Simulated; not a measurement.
# LiTaO3 (R3c): H_O, q = +1, part 2 of 2

Aim: the structure, spin and electronic states of H_O in LiTaO3 (R3c) with charge +1. The model is a cell of 80 host atoms with 1 O taken out and 1 H put in.

Plane-wave PAW DFT, PBE; relaxation and single points of a defect supercell at fixed charge in a uniform background.

So far: Set-up; Relaxation, PBE.

### Step 2. Relaxation, PBE (continued)

Level of this step: plane-wave PAW DFT, PBE; relaxation of all atoms of a defect supercell at fixed charge in a uniform background.

Step by step:

```tsv
step	energy less that of the first step (eV)	largest force component (eV/Å)
1	0.0000	3.5143
2	-1.7446	0.6772
3	-1.9823	0.4859
4	-2.1025	0.4249
5	-2.1463	0.4737
6	-2.0728	0.3419
7	-2.2125	0.1124
8	-2.2165	0.0684
9	-2.2182	0.0358
10	-2.2186	0.0195
11	-2.2187	0.0105
12	-2.2188	0.0046
```

Relaxation step 6 was tried and not accepted.

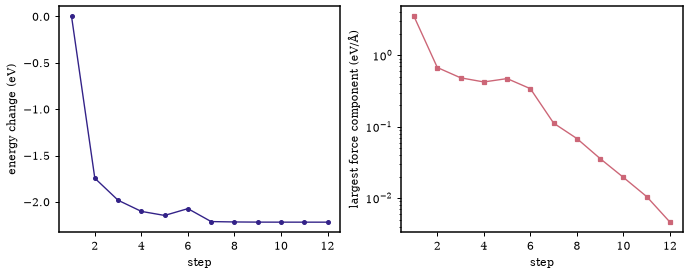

Energy and largest force along the relaxation.

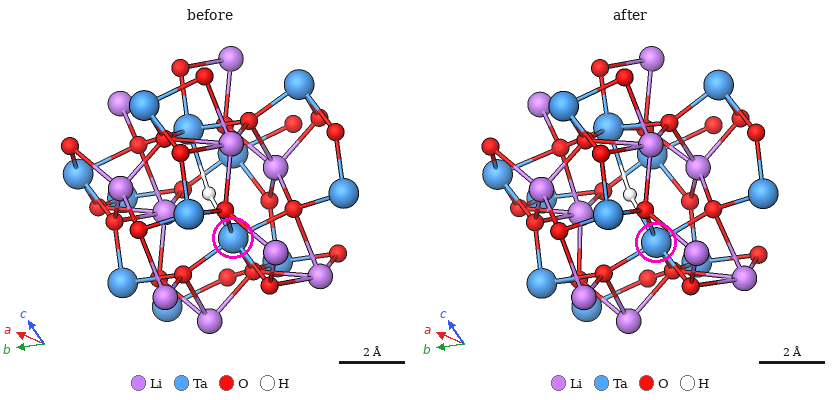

Before and after: the atoms that start within 5 Å of the centre. Ta3, which moves most, is ringed if it is among them.

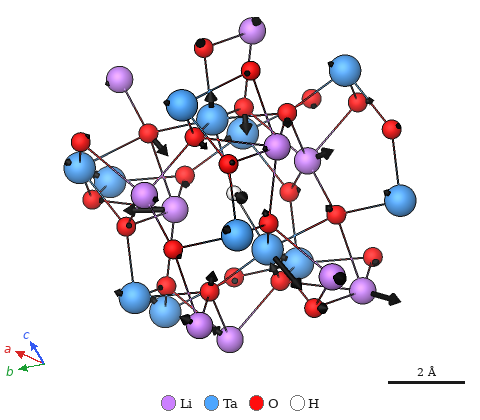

Displacements in the relaxation from the typed sites near the centre, exaggerated, the mean shift taken out; the longest in the cell stands for 0.19 Å.

The atoms that moved most (Å, from the sites as typed, ahead of the random displacement, the mean shift of all atoms taken out):

```tsv
atom	dx	dy	dz	length
Ta3	-0.163	-0.010	-0.095	0.188
Li42	0.058	0.110	0.112	0.168
Li2	0.020	-0.006	-0.135	0.136
Li31	-0.091	-0.059	0.014	0.109
H56	-0.081	-0.041	-0.008	0.091
O57	-0.078	0.036	-0.022	0.089
O55	-0.047	0.016	-0.071	0.087
Li51	0.035	-0.041	-0.060	0.080
```

The largest force component ends at 0.0046 eV/Å, within the tolerance of 0.01 eV/Å. The energy fell by 2.22 eV, counted from the randomly displaced start.

Neighbours of H56 at the end:

```tsv
atom	distance (Å)
Ta3	2.040
Ta54	2.181
Li42	2.295
Li51	2.394
O58	2.684
O57	2.724
O15	2.739
O37	2.776
O68	2.783
O59	2.789
O55	2.792
O49	2.796
```

### Step 3. Single point on the relaxed structure

This run also reports how far each state near the gap is spread.

File qp1.point/input.yaml:

```yaml
crystal:
  checkpoint: "../qp1.relax_smeared.run"
  host: checkpoint
total_charge: 1
basis:
  ecutwfc: 420
  xc_grid: 2
hamiltonian:
  xc: pbe
kpoints:
  mp_grid: { grid: [1, 1, 1] }
scf:
  occupations: { method: fermi_dirac, width: 0.01 }
  max_iter: 100
output:
  forces: true
  eigenvalues: true
  charged_corrections:
    epsilon: [5.06, 5.06, 5.17]
    static_epsilon: [42.66, 42.66, 37.55]
    defect_position: [0.683364, 0.362231, 0.557159]
  eigenstates: { localisation: true }
  populations: true
  band_densities: [{ bands: [v1, v1] }, { bands: [c1, c1] }]
  write_density: true
  write_potential: true
  volumetric_format: npy
  elf: true
checkpoint:
  read: "../qp1.relax_smeared.run"
  write: "../qp1.point.run"
  compress: false
  write_wavefunctions: false
  write_every: 100000
```

Run with:

```sh
dft run input.yaml --threads 4 --pin off --max-ram 7536MiB --backend cpu --events-out ev --progress --plain --runs-dir out
```

Numbers of over 12 decimals in the logs are rounded to 6 here.

Log:

```text
[...]
crystal.checkpoint: the structure is that of <dir>, a `relax` run, at its step 12: its result, under pbe at a charge of 1 e; 80 atoms read, 0 with a starting moment; crystal.structure_sha256 for this input is
[...]
Crystal: 80 atoms, lattice volume = 866.461 Å³
Basis set: ecut = 420 eV, 16993 PW (Γ), exchange–correlation on 150×150×150 points (8 copies of the dense FFT grid, shifted against one another)
Bands: 349, of which v1, the nominal top of the filled ones, is band 269 counted from 1 (268 counted from 0)
Symmetry: 1 space group operations
[...]
k-points: 1
[...]
SCF iter   1: F=—  HF=-188982.383075 eV  |F-HF|=—  |Δ(HF+E_count)|=         —  Δρ=1.80e-6  dr2=3.00e-8  ethr=1.76e-11  ⟨swp⟩=4.0  Hψ=860  notcnv=0
[...]
SCF iter   2: F=-188982.383075 eV  HF=-188982.383075 eV  |F-HF|=3.73e-9  |Δ(HF+E_count)|=   4.25e-9  Δρ=9.71e-7  dr2=1.11e-8  ethr=5.57e-12  ⟨swp⟩=7.0  Hψ=1707  notcnv=0
SCF 1 converged in 2 iterations: F = -188982.383075 eV  dr2 = 1.11e-8
[...]
SCF converged after 2 iterations
Free energy (F): -188982.383075 eV
[...]
Internal energy: -188982.383075 eV  (E = F + TS)
E sigma→0 (E₀):  -188982.383075 eV
Fermi energy:    9.165543 eV
[...]
--- Forces (eV/Å), atoms counted from 1 ---
  atom   1  Li    -0.00039882     0.00001061     0.00075176
  atom   2  Li    -0.00059189    -0.00062012    -0.00157926
  atom   3  Ta    -0.00023274     0.00035854     0.00072725
  [... 11 atoms left out ...]
  atom  15  O      0.00050235    -0.00049837     0.00101645
  [... 26 atoms left out ...]
  atom  42  Li    -0.00015763    -0.00155992    -0.00097106
  [... 6 atoms left out ...]
  atom  49  O      0.00005440     0.00117214     0.00139527
  [... 1 atom left out ...]
  atom  51  Li     0.00154712    -0.00040079    -0.00013355
  [... 2 atoms left out ...]
  atom  54  Ta    -0.00212661     0.00438124     0.00259764
  atom  55  O      0.00099359    -0.00039703    -0.00087793
  atom  56  H     -0.00089772     0.00087175    -0.00249317
  atom  57  O     -0.00080806    -0.00113884    -0.00011376
  atom  58  O     -0.00070508     0.00113050    -0.00070478
  [... 22 atoms left out ...]
  max |Σ_I F_I| component: 3.38e-5 eV/Å
[...]
F Makov-Payne    = n/a  (the rows are of the electrons' constant alone; dft place-levels tells what screens the charge)
[...]
--- Band table (eV) ---
[...]
--- Löwdin populations: 80 sites ---
  site symbol       q [e]
     0     Li      2.2684
     1     Li      2.2659
     2     Ta     11.3387
  [... 11 atoms left out ...]
    14      O      6.7495
  [... 26 atoms left out ...]
    41     Li      2.2725
  [... 6 atoms left out ...]
    48      O      6.7388
  [... 1 atom left out ...]
    50     Li      2.2721
  [... 2 atoms left out ...]
    53     Ta     11.3278
    54      O      6.7514
    55      H      1.3780
    56      O      6.7475
    57      O      6.7484
  [... 22 atoms left out ...]
  spilling = 0.005137 (of n_electrons = 538.000000)
--- Band densities, each state counted as filled ---
  window                                       electrons  max residual (eV)  cut levels
  bands: [v1, v1]                               2.000000            5.9e-10           0
  bands: [c1, c1]                               2.000000             1.4e-5           0
```

Elapsed: 6.2 s, on 4 threads of Intel Xeon Platinum 8559C (Emerald Rapids), shared host; peak memory 1.3 GiB.

From eigenstates.tsv, first k-point; energies on the run's zero. The participation number counts the atoms that a state is spread over, of 80; bands count from 0.

```tsv
spin	band	energy (eV)	occupation	participation	largest share on	share
both	263	7.068	2.00	25.8	O48	0.11
both	264	7.077	2.00	36.1	O10	0.06
both	265	7.103	2.00	33.8	O59	0.07
both	266	7.234	2.00	31.7	H56	0.10
both	267	7.273	2.00	46.3	O78	0.03
both	268	7.296	2.00	26.3	H56	0.13
both	269	11.034	0.00	16.3	Ta3	0.14
both	270	11.142	0.00	18.9	Ta3	0.13
both	271	11.294	0.00	29.0	Ta33	0.07
both	272	11.344	0.00	30.8	Ta73	0.06
both	273	11.374	0.00	24.4	Ta74	0.08
```

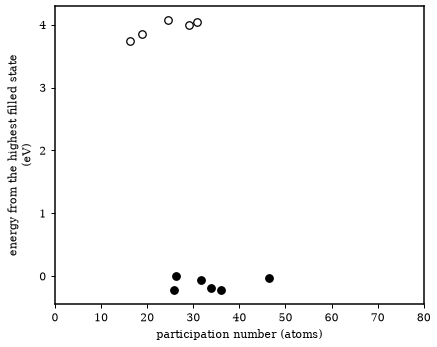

States next to the filling edge at the first k-point: energy against spread. Filled marks are occupied, open marks empty.

Under PBE at the zone centre alone, the highest filled state is spread over 26 of 80 atoms, and the lowest empty one, 3.74 eV above it, is spread over 16 of 80 atoms.

Valence electrons by atom (Löwdin), nearest atoms first, with the excess over far atoms of the same element, which can also hold differences between inequivalent host sites (the log counts sites from 0):

```tsv
atom	distance from the centre (Å)	electrons	excess
H56	0.09	1.378	-
Ta3	2.11	11.339	0.071
Ta54	2.16	11.328	0.060
Li42	2.22	2.272	0.004
Li51	2.39	2.272	0.004
O57	2.67	6.747	-0.002
O58	2.72	6.748	-0.001
O55	2.73	6.751	0.002
```

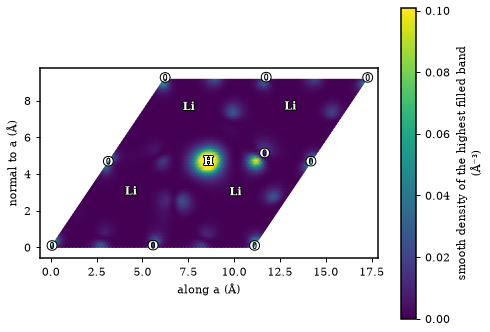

Smooth density of the highest filled band in the ac plane at fractional y = 0.363, through the centre, with atoms of Li and O and H within 0.45 Å of it.

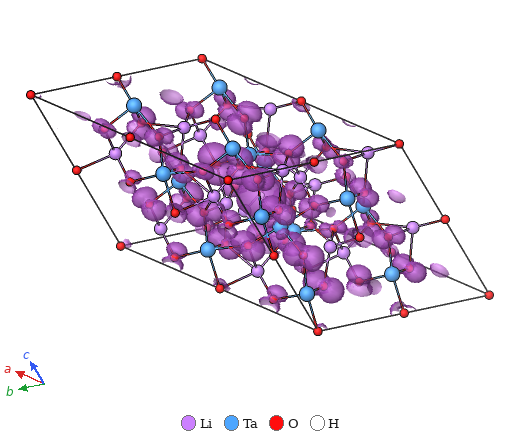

Surface of smooth density of the highest filled band = 0.0077 Å⁻³, which holds about 70 % of the integral of its size. Bonds to atoms that aren't drawn are left out.

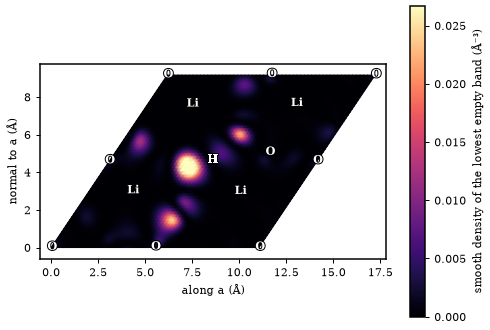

Smooth density of the lowest empty band in the ac plane at fractional y = 0.363, through the centre, with atoms of Li and O and H within 0.45 Å of it.

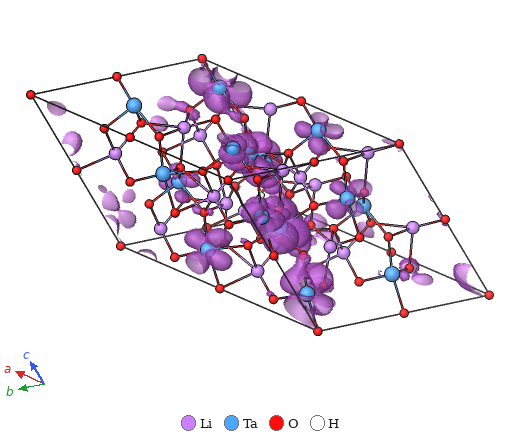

Surface of smooth density of the lowest empty band = 0.0085 Å⁻³, which holds about 70 % of the integral of its size. Bonds to atoms that aren't drawn are left out.

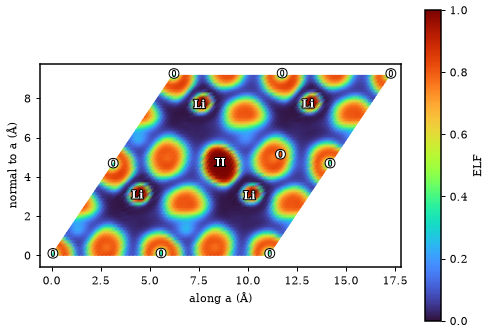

ELF in the ac plane at fractional y = 0.363, through the centre, with atoms of Li and O and H within 0.45 Å of it. It is the smooth field of the valence electrons, not physical close to the nuclei.

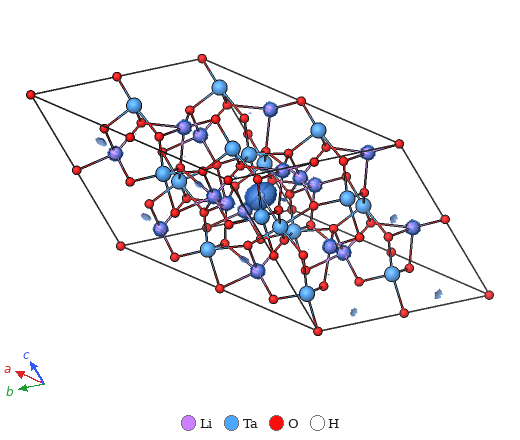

Surface of ELF = 0.85. Bonds to atoms that aren't drawn are left out.

From the caveats of place-levels on the PBE run of this state at the zone centre alone, each cut to its opening words:

- charge +1: it parts from the run at its places by a charge that spreads by about 3.1 Å along one vector (1.5 Å or more is wide), by its potential at epsilon [5.06, 5.06, [...]
- charge +1: its only k-point is the zone centre, where a defect's energies can be off by tenths of an eV or more
- charge +1: its displacements don't fall off away from the defect: farther atoms stand 0.044 Å off the host's places

### Step 4. What came out

* charge: +1
* total moment: none, the run has no spin polarisation
* energy gained in the first finished relaxation of this state as set up: 2.22 eV, from the randomly displaced start
* largest displacement from the ideal sites: 0.19 Å
* neighbours of H56: Ta 2.04, Ta 2.18, Li 2.30, Li 2.39, O 2.68, O 2.72, O 2.74, O 2.78, O 2.78 Å
* move of H56 off its site: 0.09 Å
* highest filled state at the first k-point: spread over 26 of 80 atoms
* lowest empty state at the first k-point: 3.74 eV above it, spread over 16 of 80 atoms

In words: At charge +1 the cell relaxes by 2.22 eV from its start (a figure that depends in part on that start) in its first finished relaxation; after the last one (PBE) atoms stand up to 0.19 Å from the ideal sites; at the first k-point the highest filled state is spread over 26 of 80 atoms and the lowest empty one lies 3.74 eV above it. place-levels (PBE) holds charge +1 at 0 μB. The energy fell by 2.219 eV from the randomly displaced start; against the sites as typed, Ta3 ends farthest off, by 0.19 Å, once the mean shift is taken out. Against a neutral run at the same places, place-levels reads the difference in charge as wide (3.13 Å where it is widest against the cell, wide from 1.48 Å); the carrier so read can be that of either run. What this leaves open: sampling at the zone centre alone can move energies of charged and open-shell states by tenths of an eV or more in cells of this size; PBE makes the gap too small and tends to spread out bound carriers; spin–orbit coupling, which can matter with heavy atoms, is left out.

[Logs are printed without paths, hosts, clocks, repeated set-up lines and the standing remarks that a program may print on its own settings, such as how far it seeks lower states.]

[Hosts, paths, dates, database ids (printed as entryN), source tags and the programs' standing remarks are cut or masked in the printed files.]

[A defect's name tells the site on which it was built; relaxed atoms can leave that site.]

[For some hosts the program warned that the k-mesh of the response run may be too coarse for force constants and the static dielectric constant; such warnings are not shown here.]
